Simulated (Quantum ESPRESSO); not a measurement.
# Bands by layer and vacuum level of the (110) face of CsCl-type AlCo (8-atom slab)

Aim: the bands that angle-resolved photoemission would see on the (110) face of CsCl-type AlCo (8-atom slab), and the vacuum level.

Program: Quantum ESPRESSO 7.5. Level of theory: DFT, PBEsol, plane waves, ultrasoft GBRV pseudopotentials, scalar-relativistic. Results are calculated unless marked as measured.

**1. The starting structure**

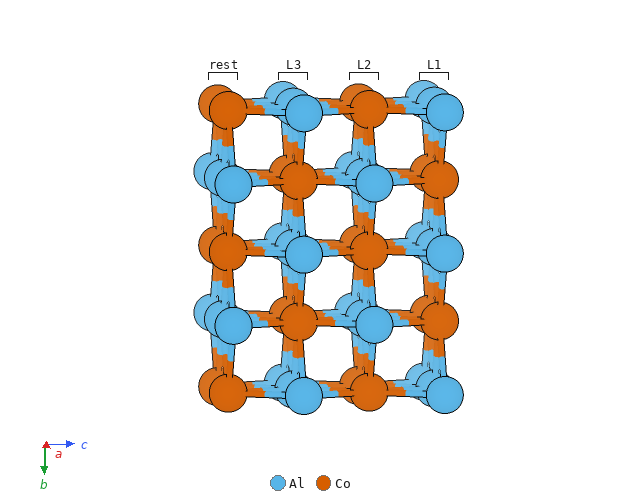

The cell as given, from the side, with the c axis across the page (aluminium blue, cobalt orange). 2×2×1 cells are drawn. Some periodic images of atoms are drawn too.

The cell holds 8 atoms: 4 Al and 4 Co. Cell: a = 2.819 Å, b = 3.987 Å, c = 21.981 Å, α = 90.0°, β = 90.0°, γ = 90.0°. It derives from AlCo. How the cell was made: stoichiometric; both faces alike; atoms in the cell: 8. Regions: L1, 2 atoms (1 Al and 1 Co); L2, 2 atoms (1 Al and 1 Co); L3, 2 atoms (1 Al and 1 Co); rest, 2 atoms (1 Al and 1 Co). Vacuum lies along c.

**2. Relaxation**

The cut or typed positions aren't at rest, and spectra shift with geometry, so the relaxation comes first. 4 atoms are held to stand for the bulk.

relax.in

```
&control
  calculation = 'relax'
  prefix = 'pes'
  outdir = './tmp'
  pseudo_dir = './pp'
  tprnfor = .true.
  nstep = 45
  forc_conv_thr = 0.00117
/
&system
  ibrav = 0
  nat = 8
  ntyp = 2
  ecutwfc = 40.0
  ecutrho = 200.0
  occupations = 'smearing'
  nbnd = 50
  smearing = 'fd'
  degauss = 0.00367
  nspin = 2
  starting_magnetization(2) = 0.118
/
&electrons
  conv_thr = 4.8e-08
  mixing_beta = 0.3
  electron_maxstep = 120
  mixing_mode = 'local-TF'
/
&ions
/
ATOMIC_SPECIES
Al 26.9815 al_pbesol_v1.uspp.F.UPF
Co 58.9332 co_pbesol_v1.2.uspp.F.UPF
CELL_PARAMETERS angstrom
 2.819403210 0.000000000 0.000000000
 0.000000000 3.987238257 0.000000000
 0.000000000 0.000000000 21.980857386
ATOMIC_POSITIONS crystal
Al 1.000000000 0.000000000 0.636046954
Co 0.500000000 0.500000000 0.636046954
Al 1.000000000 0.500000000 0.545348985 0 0 0
Co 0.500000000 0.000000000 0.545348985 0 0 0
Al 1.000000000 0.000000000 0.454651015 0 0 0
Co 0.500000000 0.500000000 0.454651015 0 0 0
Al 1.000000000 0.500000000 0.363953046
Co 0.500000000 0.000000000 0.363953046
K_POINTS automatic
10 8 1 0 0 0
```

Started as:

```
OMP_NUM_THREADS=1 mpirun -n 4 pw.x -nk 4 -in relax.in > relax.out
```

The program printed:

```text
Program PWSCF v.7.5 starts

     This program is part of the open-source Quantum ESPRESSO suite
     for quantum simulation of materials; please cite
         "P. Giannozzi et al., J. Phys.:Condens. Matter 21 395502 (2009);
         "P. Giannozzi et al., J. Phys.:Condens. Matter 29 465901 (2017);
         "P. Giannozzi et al., J. Chem. Phys. 152 154105 (2020);
          URL
     in publications or presentations arising from this work. More details at

     Parallel version (MPI & OpenMP), running on       4 processor cores
     Number of MPI processes:                 4
     Threads/MPI process:                     1

     MPI processes distributed on     1 nodes
     66143 MiB available memory on the printing compute node when the environment starts

     Current dimensions of program PWSCF are:
     Max number of different atomic species (ntypx) = 10
     Max number of k-points (npk) =  40000
     Max angular momentum in pseudopotentials (lmaxx) =  4
     Message from routine setup:
     using ibrav=0 with symmetry is DISCOURAGED, use correct ibrav instead

     K-points division:     npool     =       4
     Subspace diagonalization in iterative solution of the eigenvalue problem:
     a serial algorithm will be used

     G-vector sticks info
     --------------------
     sticks:   dense  smooth     PW     G-vecs:    dense   smooth      PW
     Sum         627     515    155                79421    57161    9791

     Using Slab Decomposition

     bravais-lattice index     =            0
     lattice parameter (alat)  =       5.3279  a.u.
     unit-cell volume          =    1667.5183 (a.u.)^3
     number of atoms/cell      =            8
     number of atomic types    =            2
     number of electrons       =        80.00
     number of Kohn-Sham states=           50
     kinetic-energy cutoff     =      40.0000  Ry
     charge density cutoff     =     200.0000  Ry
     scf convergence threshold =      4.8E-08
     mixing beta               =       0.3000
     number of iterations used =            8  local-TF  mixing
     energy convergence thresh.=      1.0E-04
     force convergence thresh. =      1.2E-03
     Exchange-correlation= SLA  PW   PSX  PSC
                           (   1   4  10   8   0   0   0)
     nstep                     =           45

     celldm(1)=   5.327900  celldm(2)=   0.000000  celldm(3)=   0.000000
     celldm(4)=   0.000000  celldm(5)=   0.000000  celldm(6)=   0.000000

     crystal axes: (cart. coord. in units of alat)
               a(1) = (   1.000000   0.000000   0.000000 )
               a(2) = (   0.000000   1.414214   0.000000 )
               a(3) = (   0.000000   0.000000   7.796280 )

     reciprocal axes: (cart. coord. in units 2 pi/alat)
               b(1) = (  1.000000  0.000000  0.000000 )
               b(2) = (  0.000000  0.707107  0.000000 )
               b(3) = (  0.000000  0.000000  0.128266 )

     PseudoPot. # 1 for Al read from file:
     ./pp/al_pbesol_v1.uspp.F.UPF
     Pseudo is Ultrasoft + core correction, Zval =  3.0
     Generated by new atomic code, or converted to UPF format
     Using radial grid of  893 points,  3 beta functions with:
                l(1) =   0
                l(2) =   1
                l(3) =   2
     Q(r) pseudized with  8 coefficients,  rinner =    0.900   0.900   0.900
                                                       0.900   0.900

     PseudoPot. # 2 for Co read from file:
     ./pp/co_pbesol_v1.2.uspp.F.UPF
     Pseudo is Ultrasoft + core correction, Zval = 17.0
     Generated by new atomic code, or converted to UPF format
     Using radial grid of  863 points,  6 beta functions with:
                l(1) =   0
                l(2) =   0
                l(3) =   1
                l(4) =   1
                l(5) =   2
                l(6) =   2
     Q(r) pseudized with  8 coefficients,  rinner =    1.200   1.200   1.200
                                                       1.200   1.200

     atomic species   valence    mass     pseudopotential
     Al                3.00    26.98150     Al( 1.00)
     Co               17.00    58.93320     Co( 1.00)

     Starting magnetic structure
     atomic species   magnetization
     Al              0.000
     Co              0.118

      8 Sym. Ops., with inversion, found ( 4 have fractional translation)

   Cartesian axes

     site n.     atom                  positions (alat units)
         1        Al     tau(   1) = (   1.0000000   0.0000000   4.9588003  )
         2        Co     tau(   2) = (   0.5000000   0.7071068   4.9588003  )
         3        Al     tau(   3) = (   1.0000000   0.7071068   4.2516935  )
         4        Co     tau(   4) = (   0.5000000   0.0000000   4.2516935  )
         5        Al     tau(   5) = (   1.0000000   0.0000000   3.5445867  )
         6        Co     tau(   6) = (   0.5000000   0.7071068   3.5445867  )
         7        Al     tau(   7) = (   1.0000000   0.7071068   2.8374799  )
         8        Co     tau(   8) = (   0.5000000   0.0000000   2.8374799  )

     number of k points=    30  Fermi-Dirac smearing, width (Ry)=  0.0037
                       cart. coord. in units 2pi/alat
        k(    1) = (   0.0000000   0.0000000   0.0000000), wk =   0.0125000
        k(    2) = (   0.0000000   0.0883883   0.0000000), wk =   0.0250000
        k(    3) = (   0.0000000   0.1767767   0.0000000), wk =   0.0250000
        k(    4) = (   0.0000000   0.2651650   0.0000000), wk =   0.0250000
        k(    5) = (   0.0000000  -0.3535534   0.0000000), wk =   0.0125000
        k(    6) = (   0.1000000   0.0000000   0.0000000), wk =   0.0250000
        k(    7) = (   0.1000000   0.0883883   0.0000000), wk =   0.0500000
        k(    8) = (   0.1000000   0.1767767   0.0000000), wk =   0.0500000
        k(    9) = (   0.1000000   0.2651650   0.0000000), wk =   0.0500000
        k(   10) = (   0.1000000  -0.3535534   0.0000000), wk =   0.0250000
        k(   11) = (   0.2000000   0.0000000   0.0000000), wk =   0.0250000
        k(   12) = (   0.2000000   0.0883883   0.0000000), wk =   0.0500000
        k(   13) = (   0.2000000   0.1767767   0.0000000), wk =   0.0500000
        k(   14) = (   0.2000000   0.2651650   0.0000000), wk =   0.0500000
        k(   15) = (   0.2000000  -0.3535534   0.0000000), wk =   0.0250000
        k(   16) = (   0.3000000   0.0000000   0.0000000), wk =   0.0250000
[...]
k(   23) = (   0.4000000   0.1767767   0.0000000), wk =   0.0500000
        k(   24) = (   0.4000000   0.2651650   0.0000000), wk =   0.0500000
[...]
k = 0.4000 0.0000 0.0000 (  7116 PWs)   bands (ev):

[...]
k = 0.4000 0.0884 0.0000 (  7103 PWs)   bands (ev):

[...]
k = 0.4000 0.1768 0.0000 (  7106 PWs)   bands (ev):

[...]
6.9414   7.2424

          k = 0.4000 0.2652 0.0000 (  7093 PWs)   bands (ev):

[...]
6.6935   6.9440

          k = 0.4000-0.3536 0.0000 (  7100 PWs)   bands (ev):

[...]
6.6942   6.6942

          k =-0.5000 0.0000 0.0000 (  7134 PWs)   bands (ev):

[...]
7.5591   8.2998

          k =-0.5000 0.0884 0.0000 (  7098 PWs)   bands (ev):

[...]
6.6570   7.8250

          k =-0.5000 0.1768 0.0000 (  7080 PWs)   bands (ev):

[...]
6.6777   7.0507

          k =-0.5000 0.2652 0.0000 (  7098 PWs)   bands (ev):

[...]
1.1536   1.2430   1.3710   1.4373   1.7085   1.7556   1.9033   2.2570
     2.4603   2.5643   2.7458   2.8452   5.1643   5.3164   5.3557   5.9456
     6.1436   7.0468

          k =-0.5000-0.3536 0.0000 (  7144 PWs)   bands (ev):

   -91.9786 -91.9786 -91.7293 -91.7293 -55.4746 -55.4746 -55.4528 -55.4528
   -55.4212 -55.4212 -55.3351 -55.3351 -55.1503 -55.1503 -55.1057 -55.1057
    -3.0018  -3.0018  -2.2948  -2.2948  -1.7485  -1.7485  -0.5782  -0.5782
    -0.2947  -0.2947   0.2607   0.2607   0.7098   0.7098   0.8940   0.8940
     1.3055   1.3055   1.3823   1.3823   1.3921   1.3921   1.9115   1.9115
     2.3819   2.3819   2.7590   2.7590   5.1451   5.1451   5.3409   5.3409
     6.9725   7.1353

     the Fermi energy is     2.1618 ev

!    total energy              =   -1219.84596943 Ry
     estimated scf accuracy    <          2.0E-10 Ry
     smearing contrib. (-TS)   =      -0.00344203 Ry
     internal energy E=F+TS    =   -1219.84252740 Ry

     The total energy is F=E-TS. E is the sum of the following terms:
     one-electron contribution =   -6719.24069838 Ry
     hartree contribution      =    3368.07062938 Ry
     xc contribution           =    -146.77360240 Ry
     ewald contribution        =    2278.10114400 Ry

     total magnetization       =     0.00 Bohr mag/cell
     absolute magnetization    =     0.00 Bohr mag/cell

     convergence has been achieved in  10 iterations

[...]
Forces acting on atoms (cartesian axes, Ry/au):

     atom    1 type  1   force =     0.00000000    0.00000000    0.00183507
     atom    2 type  2   force =     0.00000000    0.00000000    0.00289607
     atom    3 type  1   force =     0.00000000    0.00000000   -0.00509455
     atom    4 type  2   force =     0.00000000    0.00000000   -0.00330203
     atom    5 type  1   force =     0.00000000    0.00000000    0.00509455
     atom    6 type  2   force =     0.00000000    0.00000000    0.00330203
     atom    7 type  1   force =     0.00000000    0.00000000   -0.00183507
     atom    8 type  2   force =     0.00000000    0.00000000   -0.00289607

     Total force =     0.004849     Total SCF correction =     0.000010
     Energy error            =      3.6E-05 Ry
     Gradient error          =      2.9E-03 Ry/Bohr

     number of scf cycles    =   7
     number of bfgs steps    =   6

     energy             old  =   -1219.8459334665 Ry
     energy             new  =   -1219.8459694344 Ry

     CASE: energy            _new < energy            _old

     new trust radius        =       0.0076197089 bohr
     new conv_thr            =       0.0000000005 Ry

ATOMIC_POSITIONS (crystal)
Al               1.0000000000        0.0000000000        0.6407362460
Co               0.5000000000        0.5000000000        0.6320997901
Al               1.0000000000        0.5000000000        0.5453489850    0   0   0
Co               0.5000000000        0.0000000000        0.5453489850    0   0   0
Al               1.0000000000        0.0000000000        0.4546510150    0   0   0
Co               0.5000000000        0.5000000000        0.4546510150    0   0   0
Al               1.0000000000        0.5000000000        0.3592637540
Co               0.5000000000        0.0000000000        0.3679002099

     XML data file
     NEW-OLD atomic charge density approx. for the potential

     Check: negative core charge=   -0.000014

     negative rho (up, down):  1.115E-04 1.115E-04
     Generating pointlists ...

     total cpu time spent up to now is     1449.4 secs

     per-process dynamical memory:   169.4 Mb

     Self-consistent Calculation

     iteration #  1     ecut=    40.00 Ry     beta= 0.30
     Davidson diagonalization with overlap
     ethr =  1.00E-06,  avg # of iterations =  4.0

     negative rho (up, down):  1.188E-04 1.188E-04

     total cpu time spent up to now is     1462.7 secs

     total energy              =   -1219.84600713 Ry
     estimated scf accuracy    <       0.00062970 Ry

     total magnetization       =     0.00 Bohr mag/cell
     absolute magnetization    =     0.00 Bohr mag/cell

     iteration #  2     ecut=    40.00 Ry     beta= 0.30
     Davidson diagonalization with overlap
     ethr =  7.87E-07,  avg # of iterations =  1.4

     negative rho (up, down):  1.235E-04 1.235E-04

     total cpu time spent up to now is     1471.1 secs

     total energy              =   -1219.84601334 Ry
     estimated scf accuracy    <       0.00016857 Ry

     total magnetization       =     0.00 Bohr mag/cell
     absolute magnetization    =     0.00 Bohr mag/cell

     iteration #  3     ecut=    40.00 Ry     beta= 0.30
     Davidson diagonalization with overlap
     ethr =  2.11E-07,  avg # of iterations =  1.0

     negative rho (up, down):  1.437E-04 1.437E-04

     total cpu time spent up to now is     1479.5 secs

     total energy              =   -1219.84600755 Ry
     estimated scf accuracy    <       0.00017278 Ry

     total magnetization       =     0.00 Bohr mag/cell
     absolute magnetization    =     0.00 Bohr mag/cell

     iteration #  4     ecut=    40.00 Ry     beta= 0.30
     Davidson diagonalization with overlap
     ethr =  2.11E-07,  avg # of iterations =  1.0

     negative rho (up, down):  1.502E-04 1.502E-04

     total cpu time spent up to now is     1487.8 secs

     total energy              =   -1219.84601377 Ry
     estimated scf accuracy    <       0.00001166 Ry

     total magnetization       =     0.00 Bohr mag/cell
     absolute magnetization    =     0.00 Bohr mag/cell

     iteration #  5     ecut=    40.00 Ry     beta= 0.30
     Davidson diagonalization with overlap
     ethr =  1.46E-08,  avg # of iterations =  1.6

     negative rho (up, down):  1.534E-04 1.534E-04

     total cpu time spent up to now is     1496.8 secs

     total energy              =   -1219.84601420 Ry
     estimated scf accuracy    <       0.00000120 Ry

     total magnetization       =     0.00 Bohr mag/cell
     absolute magnetization    =     0.00 Bohr mag/cell

     iteration #  6     ecut=    40.00 Ry     beta= 0.30
     Davidson diagonalization with overlap
     ethr =  1.50E-09,  avg # of iterations =  2.0

     negative rho (up, down):  1.526E-04 1.526E-04

     total cpu time spent up to now is     1506.2 secs

     total energy              =   -1219.84601419 Ry
     estimated scf accuracy    <       0.00000058 Ry

     total magnetization       =     0.00 Bohr mag/cell
     absolute magnetization    =     0.00 Bohr mag/cell

     iteration #  7     ecut=    40.00 Ry     beta= 0.30
     Davidson diagonalization with overlap
     ethr =  7.20E-10,  avg # of iterations =  1.4

     negative rho (up, down):  1.378E-04 1.378E-04

     total cpu time spent up to now is     1514.9 secs

     total energy              =   -1219.84601410 Ry
     estimated scf accuracy    <       0.00000024 Ry

     total magnetization       =     0.00 Bohr mag/cell
     absolute magnetization    =     0.00 Bohr mag/cell

     iteration #  8     ecut=    40.00 Ry     beta= 0.30
     Davidson d
```

Run time: 28 min. Hardware: 4 MPI ranks of Arm Neoverse V1, shared host.

The steps of the relaxation:

```
step  energy less that of the first step (eV)  largest force (eV/Å)
   1                                   0.0000                0.6709
   2                                  -0.0339                0.5748
   3                                  -0.0654                0.4716
   4                                  -0.1003                0.3264
   5                                  -0.1242                0.1224
   6                                  -0.1254                0.1344
   7                                  -0.1259                0.1310
   8                                  -0.1265                0.1169
   9                                  -0.1271                0.0846
```

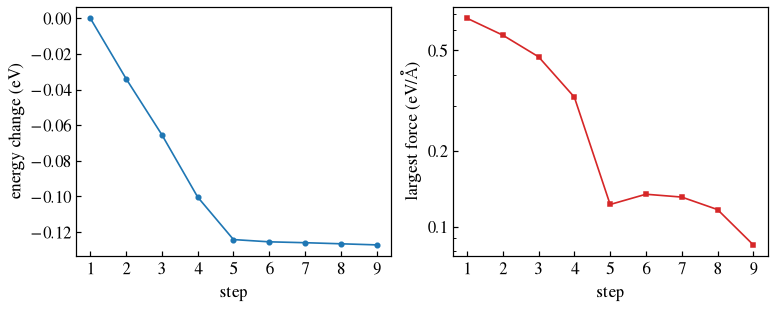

Energy and largest force along the relaxation.

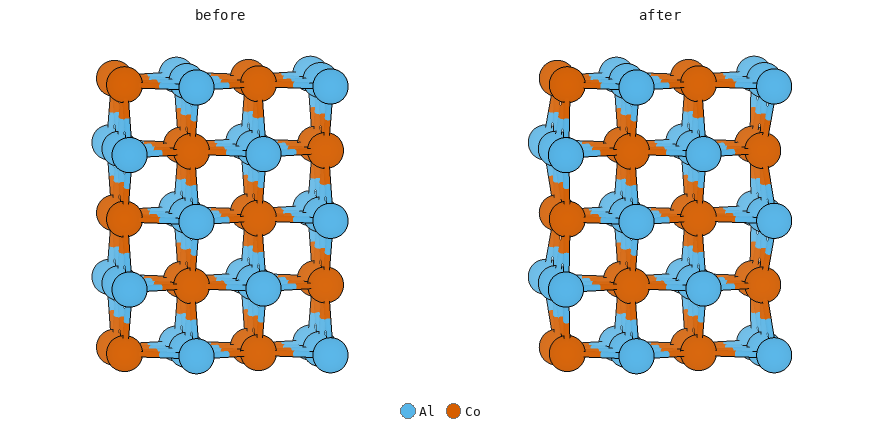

Before and after, at one scale.

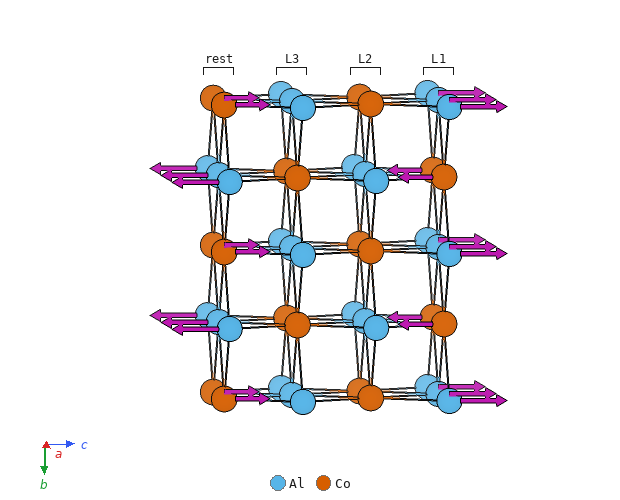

Displacements in the relaxation, exaggerated; the longest in the cell stands for 0.11 Å. 2×2×1 cells are drawn. Some periodic images of atoms are drawn too.

The atoms that moved most (Å):

```
atom     dx     dy      dz  length
 Al7  0.000  0.000  -0.109   0.109
 Al1  0.000  0.000   0.109   0.109
 Co8  0.000  0.000   0.082   0.082
 Co2  0.000  0.000  -0.082   0.082
```

Numbers from this step:

- free energy: -16596.8511 eV
- Fermi energy: 2.163 eV

The relaxation ends 16 meV an atom lower, with a reported largest force of 0.085 eV/Å.

(Part 1 of 5 ends here.)

[Logs are printed without paths, hosts, clocks, repeated set-up lines and the standing remarks that a program may print on its own settings, such as how far it seeks lower states.]

[Hosts, paths, dates, database ids (printed as entryN), source tags and the programs' standing remarks are cut or masked in the printed files.]

[Maps of the electrostatic potential energy from the unnamed code leave out the sawtooth potential of an applied field or a dipole correction, so their vacuum need not be flat; work functions include it.]
